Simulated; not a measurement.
# How the magnetic order of NiPtF₆ melts

NiPtF₆, trigonal, space group R3̄ (No. 148); a = 4.930 Å and c = 13.680 Å. Classical Heisenberg spins (512 of them), simulated by Monte Carlo with exchange couplings computed with PBEsol with a Hubbard term (U − J = 7.8 eV on Ni, a chosen value on which the result depends).

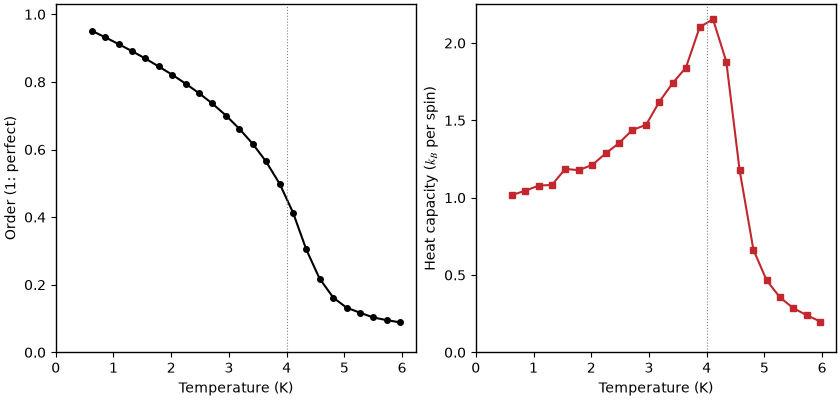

The heat capacity peaks near 4.0 K, where the ferromagnetic order breaks down. Mean-field theory with the same couplings puts the transition at 5.2 K, about 30 % higher, because it leaves out the fluctuations of neighbouring spins. Couplings and temperature belong to the order that was computed; the real material may order differently. Above the peak a little order remains because the simulated piece of crystal is finite, and the scatter of the points is statistical. Towards low temperature the heat capacity tends to one k_B per spin, not to zero: the spins are classical vectors.

Measured cost: 9.3 min on 4 threads of Arm Neoverse V1, shared host (SCF, exchange couplings and bands, from a saved state, PBEsol+U, spin-polarised, NiPtF6, 8 atoms, k-mesh 8×8×8, cutoff 420 eV). The earlier runs whose files it reads are not counted.
